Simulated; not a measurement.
# Simulated emission lines of GaP

GaP, cubic, space group F4̄3m (No. 216); a = 5.451 Å. Computed with PBE (a plane-wave cutoff of 420 eV and 8 × 8 × 8 k-points); the density of states was taken on 12 × 12 × 12 k-points. Each emission line was made from the density of states around the emitting atom, broadened by 0.2 eV (Gaussian, full width) and by the core hole's lifetime, without transition matrix elements; energies count from the valence-band top, not from the core level.

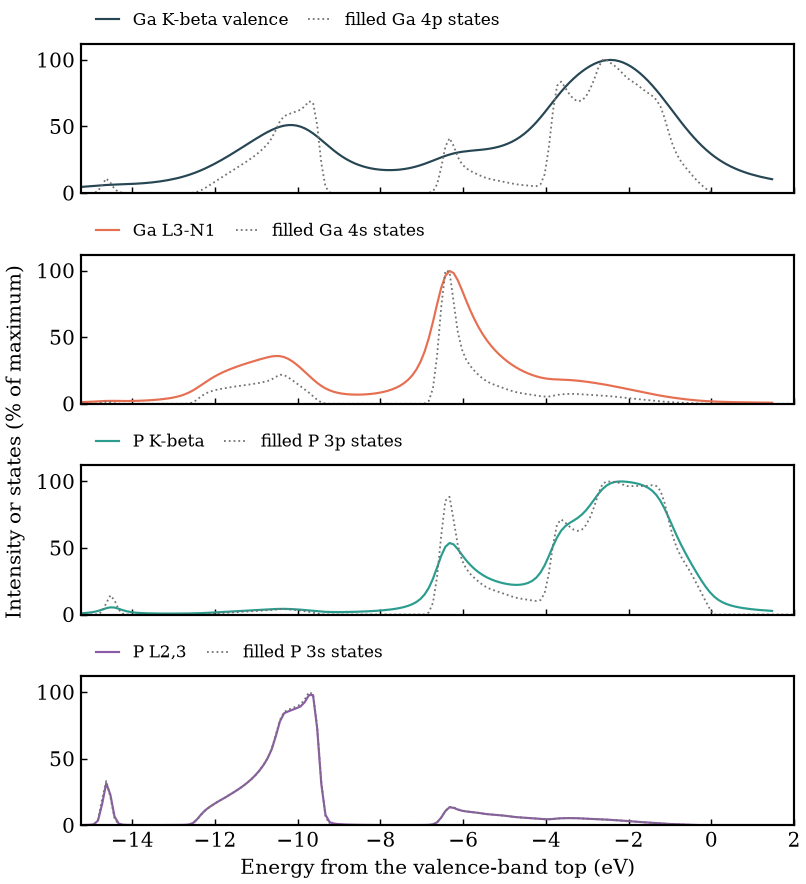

Maxima of at least 15 % of a line's height: Ga K-beta valence at −10.2 eV (51 %) and −2.5 eV (100 %); Ga L3-N1 at −10.5 eV (36 %) and −6.3 eV (100 %); P K-beta at −6.3 eV (54 %) and −2.2 eV (100 %); P L2,3 at −14.6 eV (33 %) and −9.7 eV (100 %). Each line shows only some of the states around its own atom: Ga K-beta valence the p states of Ga; Ga L3-N1 the s states of Ga; P K-beta the p states of P; P L2,3 the s and d states of P (this run's projection holds P 3s alone).

Measured cost: 1.4 s on 4 threads of Intel Xeon Gold 6455B (Sapphire Rapids), shared host (SCF, bands and DOS, PBE, GaP, 2 atoms, k-mesh 8×8×8, cutoff 420 eV, dense mesh 12×12×12).
